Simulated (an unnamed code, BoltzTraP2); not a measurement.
# Band extrema and thermoelectric coefficients of SrGaSnH, part 2 of 3

How do electrons and holes move in SrGaSnH? Find the band edges, their curvature and the transport coefficients against doping.

unnamed code; DFT LDA, scalar-relativistic, plane waves, PAW.

So far, gap on the ground-state mesh (eV): step 2 (a first look on a coarse mesh) 0.244; step 3 (relaxing cell and atoms, k-mesh 9×9×8, smearing width 0.01 eV) 0.476. The relaxed cell has a = 4.373, c = 4.933 Å (conventional setting).

## Step 5: Tight relaxation

The runs that follow take small differences, which need a base closer to rest than an ordinary relaxation gives.

Contents of input.yaml:

```yaml
crystal:
  lattice:
    - [4.3729560412, 0.0, 0.0]
    - [-2.1864780206, 3.7870910213, 0.0]
    - [0.0, 0.0, 4.9334907929]
  atoms:
    - { symbol: Sr, position: [0.0, 0.0, -0.0021026737] }
    - { symbol: Ga, position: [0.6666666667, 0.3333333333, 0.5976009285] }
    - { symbol: Sn, position: [0.3333333333, 0.6666666667, 0.44830821] }
    - { symbol: H, position: [0.6666666667, 0.3333333333, 0.9454935352] }
kpoints:
  mp_grid: { grid: [9, 9, 8] }
hamiltonian:
  xc: lda
scf:
  occupations: { method: fixed }
output:
  forces: true
  stress: true
  eigenvalues: true
relax:
  adjacent_minimum: "off"
  f_tol: 0.001
  max_steps: 60
  cell: { stress_tol: 0.01 }
```

Run with:

```
> dft run input.yaml --threads 2 --pin off --max-ram 5120MiB --backend cpu --events-out ev --progress --plain --runs-dir out
```

Numbers of over 12 decimals in the logs are rounded to 6 here.

The log of the run:

```text
[...]
Crystal: 4 atoms, lattice volume = 81.702 Å³
Basis set: ecut = 420 eV, 1583 PW (Γ)
Bands: 23, of which v1, the nominal top of the filled ones, is band 19 counted from 1 (18 counted from 0)
Symmetry: 6 space group operations
[...]
k-points: 81 of 648 (time reversal used)
[...]
--- Relaxed structure (4 steps of the walk, 3 accepted, 1 SCFs on fresh bases) ---
[...]
cell:  # Å, volume = 81.7058 Å³
    - [4.372892, 0, 0]
    - [-2.186446, 3.787036, 0]
    - [0, 0, 4.933836]
  atoms:
[...]
- { symbol: Ga, position: [0.666667, 0.333333, 0.597538] }
    - { symbol: Sn, position: [0.333333, 0.666667, 0.448345] }
    - { symbol: H, position: [0.666667, 0.333333, 0.945472] }
[key lines of the parts left out:]
SCF converged after 9 iterations
Free energy (F): -13048.587747 eV
Fermi energy:    9.229031 eV
P = ⅓ Tr σ = 0.0021 GPa (0.021 kbar)
```

Run time: 22 s. Hardware: 2 threads of Intel Xeon 6975P-C (Granite Rapids), shared host; peak memory 0.51 GiB; 42 s of CPU time.

Little changed from the start: no atom moved by 0.005 Å and no cell edge by 0.1 %.

Numbers from this step:

| Quantity | Value |
| --- | --- |
| pressure | 0.002145 GPa |
| gap on the ground-state mesh | 0.4763 eV |

## Step 6: Bands over the whole zone

A mesh of 18×18×12 points at fixed density shows where the extrema lie and feeds the interpolation.

Contents of input.yaml:

```yaml
crystal:
  lattice:
    - [4.3728923778, 0.0, 0.0]
    - [-2.1864461889, 3.7870358872, 0.0]
    - [0.0, 0.0, 4.933835676]
  atoms:
    - { symbol: Sr, position: [0.0, 0.0, -0.0020546998] }
    - { symbol: Ga, position: [0.6666666667, 0.3333333333, 0.5975381845] }
    - { symbol: Sn, position: [0.3333333333, 0.6666666667, 0.4483448277] }
    - { symbol: H, position: [0.6666666667, 0.3333333333, 0.9454716876] }
kpoints:
  mp_grid: { grid: [9, 9, 8] }
  band_path:
    path:
      - [[0.0, 0.0, 0.0], [0.5, 0.0, 0.0], [0.33333333, 0.33333333, 0.0], [0.0, 0.0, 0.0], [0.0, 0.0, 0.5], [0.5, 0.0, 0.5], [0.33333333, 0.33333333, 0.5], [0.0, 0.0, 0.5]]
      - [[0.5, 0.0, 0.5], [0.5, 0.0, 0.0]]
      - [[0.33333333, 0.33333333, 0.5], [0.33333333, 0.33333333, 0.0]]
    npoints: 8
hamiltonian:
  xc: lda
scf:
  occupations: { method: gaussian, width: 0.01 }
  n_extra_bands: 10
output:
  eigenvalues: true
  boltztrap: { nscf_kmesh: [18, 18, 12] }
checkpoint:
  read: start.run
  write: ck
  compress: false
  write_wavefunctions: false
  write_every: 100000
```

The log of the run:

```text
[...]
Crystal: 4 atoms, lattice volume = 81.706 Å³
Basis set: ecut = 420 eV, 1583 PW (Γ)
Bands: 29, of which v1, the nominal top of the filled ones, is band 19 counted from 1 (18 counted from 0)
Symmetry: 6 space group operations
[...]
k-points: 81 of 648 (time reversal used)
[...]
Stability of the state it starts from, as read at its close in the unpolarized treatment: not read negative (Ritz values of 1 − χ₀K, real part plus size of imaginary part, from 3.5 to 4.8, by its mixing steps under the symmetry group of the SCF that read it)
[...]
SCF iter   3: F=-13048.587747 eV  HF=-13048.587747 eV  |F-HF|=1.79e-9  |Δ(HF+E_count)|=   2.66e-9  Δρ=2.07e-6  dr2=1.71e-9  ethr=1.37e-11  ⟨swp⟩=1.0  Hψ=6033  notcnv=0
SCF 1 converged in 3 iterations: F = -13048.587747 eV  dr2 = 1.71e-9
[...]
NSCF: frozen V_eff on 75 k-points
[...]
SCF converged after 3 iterations
Free energy (F): -13048.587747 eV
[...]
Internal energy: -13048.587747 eV  (E = F + TS)
E sigma→0 (E₀):  -13048.587747 eV
Fermi energy:    9.467050 eV
[...]
--- Band table (eV; the first three rows and the last of 81) ---
  k-point 0: bands = [... 15 lower, 4.4362, 7.3606, 8.4865, 8.4865, 10.0251, 12.3116, 12.3116, 12.6736, ... 6 higher]
  k-point 1: bands = [... 15 lower, 4.1262, 7.6149, 8.5618, 8.5618, 10.1405, 11.8441, 11.8441, 12.7456, ... 6 higher]
  k-point 2: bands = [... 15 lower, 3.4848, 8.1462, 8.7739, 8.7739, 10.3400, 11.2406, 11.2406, 12.4699, ... 6 higher]
  k-point 80: bands = [... 15 lower, 1.8985, 4.8459, 6.1495, 7.5912, 10.9596, 13.0503, 13.0654, 13.6507, ... 6 higher]
```

Wall time 20 s (2 threads); peak memory 0.73 GiB; 40 s of CPU time.

The electronic bands at the labelled points (eV, zero at the Fermi level of the run; v1 is the highest filled band, c1 the lowest empty one):

| point | v3 | v2 | v1 | c1 | c2 | c3 | c4 |
| --- | --- | --- | --- | --- | --- | --- | --- |
| Γ | -2.11 | -0.98 | -0.98 | 0.56 | 2.85 | 2.85 | 3.21 |
| M | -3.61 | -1.90 | -1.30 | 0.25 | 1.31 | 2.44 | 2.59 |
| K | -4.14 | -3.14 | -1.15 | 0.24 | 2.33 | 3.08 | 4.68 |
| Γ | -2.11 | -0.98 | -0.98 | 0.56 | 2.85 | 2.85 | 3.21 |
| A | -0.38 | -0.24 | -0.24 | 0.45 | 1.08 | 1.08 | 2.29 |
| L | -4.75 | -2.28 | -2.23 | 1.11 | 2.62 | 3.94 | 4.22 |
| H | -4.62 | -3.32 | -1.88 | 1.49 | 3.58 | 3.60 | 4.18 |
| A | -0.38 | -0.24 | -0.24 | 0.45 | 1.08 | 1.08 | 2.29 |
| jump to L | -4.75 | -2.28 | -2.23 | 1.11 | 2.62 | 3.94 | 4.22 |
| M | -3.61 | -1.90 | -1.30 | 0.25 | 1.31 | 2.44 | 2.59 |
| jump to H | -4.62 | -3.32 | -1.88 | 1.49 | 3.58 | 3.60 | 4.18 |
| K | -4.14 | -3.14 | -1.15 | 0.24 | 2.33 | 3.08 | 4.68 |

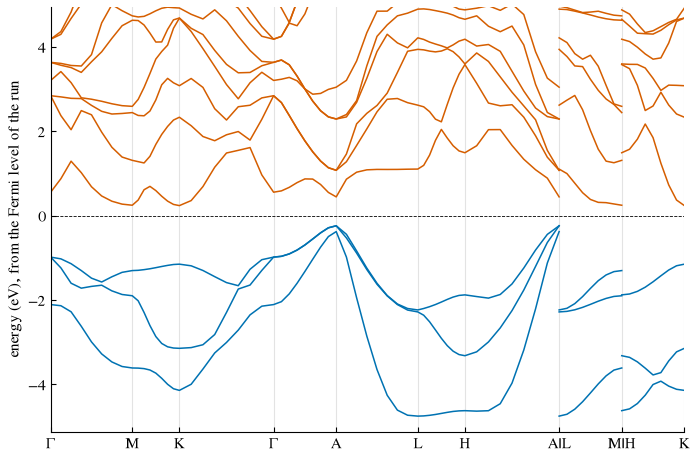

Electronic bands along the path; lines of filled and empty bands in two colours.

On this path the gap is indirect, 0.48 eV, with the valence top at A and the conduction bottom at K. The least direct gap is 0.69 eV.

## Step 7: Locating the extrema

An extremum need not lie on a mesh point. Small steps around each candidate give slope and curvature, and a Newton step moves towards the true extremum.

input.yaml, the sections that differ from step 6:

```yaml
kpoints:
  mp_grid: { grid: [9, 9, 8] }
output:
  eigenvalues: true
  eigenstates:
    kpoints:
      - [0.0, 0.444444444, -0.166666667]
      - [0.032075015, 0.428406937, -0.166666667]
      - [0.0, 0.472222222, -0.166666667]
      - [0.0, 0.444444444, -0.130477152]
      - [0.022680461, 0.452746069, -0.166666667]
      - [0.022680461, 0.413462359, -0.166666667]
      - [0.022680461, 0.433104214, -0.141076815]
      - [0.022680461, 0.433104214, -0.192256518]
      - [0.0, 0.464086299, -0.141076815]
      - [0.0, 0.464086299, -0.192256518]
      - [-0.032075015, 0.460481952, -0.166666667]
      - [0.0, 0.416666667, -0.166666667]
      - [0.0, 0.444444444, -0.202856181]
      - [-0.022680461, 0.43614282, -0.166666667]
      - [-0.022680461, 0.47542653, -0.166666667]
      - [-0.022680461, 0.455784675, -0.192256518]
      - [-0.022680461, 0.455784675, -0.141076815]
      - [0.0, 0.424802589, -0.192256518]
      - [0.0, 0.424802589, -0.141076815]
# crystal, hamiltonian, scf, checkpoint: as in step 6
```

The log of the run:

```text
[...]
Crystal: 4 atoms, lattice volume = 81.706 Å³
Basis set: ecut = 420 eV, 1583 PW (Γ)
Bands: 29, of which v1, the nominal top of the filled ones, is band 19 counted from 1 (18 counted from 0)
Symmetry: 6 space group operations
[...]
k-points: 81 of 648 (time reversal used)
[...]
SCF iter   3: F=-13048.587747 eV  HF=-13048.587747 eV  |F-HF|=1.79e-9  |Δ(HF+E_count)|=   2.66e-9  Δρ=2.07e-6  dr2=1.71e-9  ethr=1.37e-11  ⟨swp⟩=1.0  Hψ=6033  notcnv=0
SCF 1 converged in 3 iterations: F = -13048.587747 eV  dr2 = 1.71e-9
[...]
SCF converged after 3 iterations
Free energy (F): -13048.587747 eV
[...]
Internal energy: -13048.587747 eV  (E = F + TS)
E sigma→0 (E₀):  -13048.587747 eV
Fermi energy:    9.467050 eV
[...]
--- Band table (eV; the first three rows and the last of 81) ---
  k-point 0: bands = [... 15 lower, 4.4362, 7.3606, 8.4865, 8.4865, 10.0251, 12.3116, 12.3116, 12.6736, ... 6 higher]
  k-point 1: bands = [... 15 lower, 4.1262, 7.6149, 8.5618, 8.5618, 10.1405, 11.8441, 11.8441, 12.7456, ... 6 higher]
  k-point 2: bands = [... 15 lower, 3.4848, 8.1462, 8.7739, 8.7739, 10.3400, 11.2406, 11.2406, 12.4699, ... 6 higher]
  k-point 80: bands = [... 15 lower, 1.8985, 4.8459, 6.1495, 7.5912, 10.9596, 13.0503, 13.0654, 13.6507, ... 6 higher]
```

Wall time 5 s (2 threads); peak memory 0.49 GiB.

## Step 8: Locating the extrema

input.yaml, the sections that differ from step 7:

```yaml
output:
  eigenvalues: true
  eigenstates:
    kpoints:
      - [0.0, 0.433850247, -0.164630247]
      - [0.010691672, 0.428504412, -0.164630247]
      - [0.0, 0.443109507, -0.164630247]
      - [0.0, 0.433850247, -0.152567075]
      - [0.007560154, 0.436617456, -0.164630247]
      - [0.007560154, 0.423522886, -0.164630247]
      - [0.007560154, 0.430070171, -0.156100296]
      - [0.007560154, 0.430070171, -0.173160197]
      - [0.0, 0.440397532, -0.156100296]
      - [0.0, 0.440397532, -0.173160197]
      - [-0.010691672, 0.439196083, -0.164630247]
      - [0.0, 0.424590988, -0.164630247]
      - [0.0, 0.433850247, -0.176693418]
      - [-0.007560154, 0.431083039, -0.164630247]
      - [-0.007560154, 0.444177609, -0.164630247]
      - [-0.007560154, 0.437630324, -0.173160197]
      - [-0.007560154, 0.437630324, -0.156100296]
      - [0.0, 0.427302962, -0.173160197]
      - [0.0, 0.427302962, -0.156100296]
# crystal, kpoints, hamiltonian, scf, checkpoint: as in step 7
```

The log of the run:

```text
[...]
Crystal: 4 atoms, lattice volume = 81.706 Å³
Basis set: ecut = 420 eV, 1583 PW (Γ)
Bands: 29, of which v1, the nominal top of the filled ones, is band 19 counted from 1 (18 counted from 0)
Symmetry: 6 space group operations
[...]
k-points: 81 of 648 (time reversal used)
[...]
--- Band table (eV; the first three rows and the last of 81) ---
  k-point 0: bands = [... 15 lower, 4.4362, 7.3606, 8.4865, 8.4865, 10.0251, 12.3116, 12.3116, 12.6736, ... 6 higher]
  k-point 1: bands = [... 15 lower, 4.1262, 7.6149, 8.5618, 8.5618, 10.1405, 11.8441, 11.8441, 12.7456, ... 6 higher]
  k-point 2: bands = [... 15 lower, 3.4848, 8.1462, 8.7739, 8.7739, 10.3400, 11.2406, 11.2406, 12.4699, ... 6 higher]
  k-point 80: bands = [... 15 lower, 1.8985, 4.8459, 6.1495, 7.5912, 10.9596, 13.0503, 13.0654, 13.6507, ... 6 higher]
[key lines of the parts left out:]
SCF converged after 3 iterations
Free energy (F): -13048.587747 eV
Fermi energy:    9.467050 eV
```

It took 5 s on 2 threads; peak memory 0.5 GiB; 9.7 s of CPU time.

## Step 9: Curvature at the band edges

The curvature is taken from levels at small steps around each extremum, in 13 directions and at two step lengths.

input.yaml, the sections that differ from step 8:

```yaml
output:
  eigenvalues: true
  eigenstates:
    kpoints:
      - [0.0, 0.433210575, -0.167816109]
      - [0.00556774, 0.430426705, -0.167816109]
      - [0.0, 0.438032379, -0.167816109]
      - [0.0, 0.433210575, -0.161534154]
      - [0.003936986, 0.434651612, -0.167816109]
      - [0.003936986, 0.427832551, -0.167816109]
      - [0.003936986, 0.431242082, -0.163374096]
      - [0.003936986, 0.431242082, -0.172258122]
      [... 204 more points cut here ...]
# crystal, kpoints, hamiltonian, scf, checkpoint: as in step 8
```

The log of the run:

```text
[...]
Crystal: 4 atoms, lattice volume = 81.706 Å³
Basis set: ecut = 420 eV, 1583 PW (Γ)
Bands: 29, of which v1, the nominal top of the filled ones, is band 19 counted from 1 (18 counted from 0)
Symmetry: 6 space group operations
[...]
k-points: 81 of 648 (time reversal used)
[...]
SCF iter   3: F=-13048.587747 eV  HF=-13048.587747 eV  |F-HF|=1.79e-9  |Δ(HF+E_count)|=   2.66e-9  Δρ=2.07e-6  dr2=1.71e-9  ethr=1.37e-11  ⟨swp⟩=1.0  Hψ=6033  notcnv=0
SCF 1 converged in 3 iterations: F = -13048.587747 eV  dr2 = 1.71e-9
[...]
SCF converged after 3 iterations
Free energy (F): -13048.587747 eV
[...]
Internal energy: -13048.587747 eV  (E = F + TS)
E sigma→0 (E₀):  -13048.587747 eV
Fermi energy:    9.467050 eV
[...]
--- Band table (eV; the first three rows and the last of 81) ---
  k-point 0: bands = [... 15 lower, 4.4362, 7.3606, 8.4865, 8.4865, 10.0251, 12.3116, 12.3116, 12.6736, ... 6 higher]
  k-point 1: bands = [... 15 lower, 4.1262, 7.6149, 8.5618, 8.5618, 10.1405, 11.8441, 11.8441, 12.7456, ... 6 higher]
  k-point 2: bands = [... 15 lower, 3.4848, 8.1462, 8.7739, 8.7739, 10.3400, 11.2406, 11.2406, 12.4699, ... 6 higher]
  k-point 80: bands = [... 15 lower, 1.8985, 4.8459, 6.1495, 7.5912, 10.9596, 13.0503, 13.0654, 13.6507, ... 6 higher]
```

The job ended after 12 s (2 threads; peak memory 0.58 GiB).

This step gave:

```
gap                             : 0.4629 eV
least direct gap at the extrema : 0.6854 eV
```

Principal masses from central differences at 0.008 and 0.03 1/Å; none where several bands meet, where no mass tensor could be fitted or where the gap at the point is too small for a parabola. Band extrema:

| band | point | k1 | k2 | k3 | valleys in the zone | degeneracy | E - E_VBM (eV) | direct gap there (eV) | m1 (m_e) | m2 (m_e) | m3 (m_e) | DOS mass of one valley (m_e) | conductivity mass (m_e) | non-parabolicity (1/eV) |
| --- | --- | --- | --- | --- | --- | --- | --- | --- | --- | --- | --- | --- | --- | --- |
| conduction | (0,0.43,-0.17) | 0 | 0.4332 | -0.1678 | 6 | 1 | 0.4629 | 1.52 | 0.0842 | 0.486 | 0.639 | 0.297 | 0.194 | 0.74 |
| conduction | K | 0.3333 | 0.3333 | 0 | 2 | 1 | 0.4777 | 1.387 | 0.175 | 0.459 | 0.46 | 0.333 | 0.298 | - |
| conduction | A | 0 | 0 | -0.5 | 1 | 1 | 0.6854 | 0.6854 | 0.0335 | 0.0335 | 0.193 | 0.0601 | 0.0462 | 2 |
| valence | A | 0 | 0 | -0.5 | 1 | 2 | 0 | 0.6854 | - | - | - | - | - | - |

Cartesian directions of the cell. Directional masses, by row:

| band | point | branch from the edge | offset from the edge (eV) | m along 100 (m_e) | m along 010 (m_e) | m along 001 (m_e) | m along 110 (m_e) | m along 101 (m_e) | m along 011 (m_e) | m along 111 (m_e) |
| --- | --- | --- | --- | --- | --- | --- | --- | --- | --- | --- |
| conduction | (0,0.43,-0.17) | 1 | 0 | 0.0843 | 0.487 | 0.645 | 0.144 | 0.149 | 0.559 | 0.194 |
| conduction | K | 1 | 0 | 0.461 | 0.463 | 0.176 | 0.462 | 0.254 | 0.253 | 0.298 |
| conduction | A | 1 | 0 | 0.0335 | 0.0335 | 0.196 | 0.0335 | 0.057 | 0.0571 | 0.0461 |
| valence | A | 1 | 0 | 0.172 | 0.172 | 0.472 | 0.172 | 0.259 | 0.37 | 0.185 |
| valence | A | 2 | 0 | 0.0307 | 0.0307 | 0.472 | 0.0307 | 0.0572 | 0.0538 | 0.0461 |

The refined gap is 0.463 eV, 13 meV under the value on the ground-state mesh, which misses an extremum.

[end of part 2 of 3]

[Launcher and loader lines and one remark on files are left out of these logs.]

[Logs are printed without paths, hosts, clocks, repeated set-up lines and the standing remarks that a program may print on its own settings, such as how far it seeks lower states.]

[Hosts, paths, dates, database ids (printed as entryN), source tags and the programs' standing remarks are cut or masked in the printed files.]
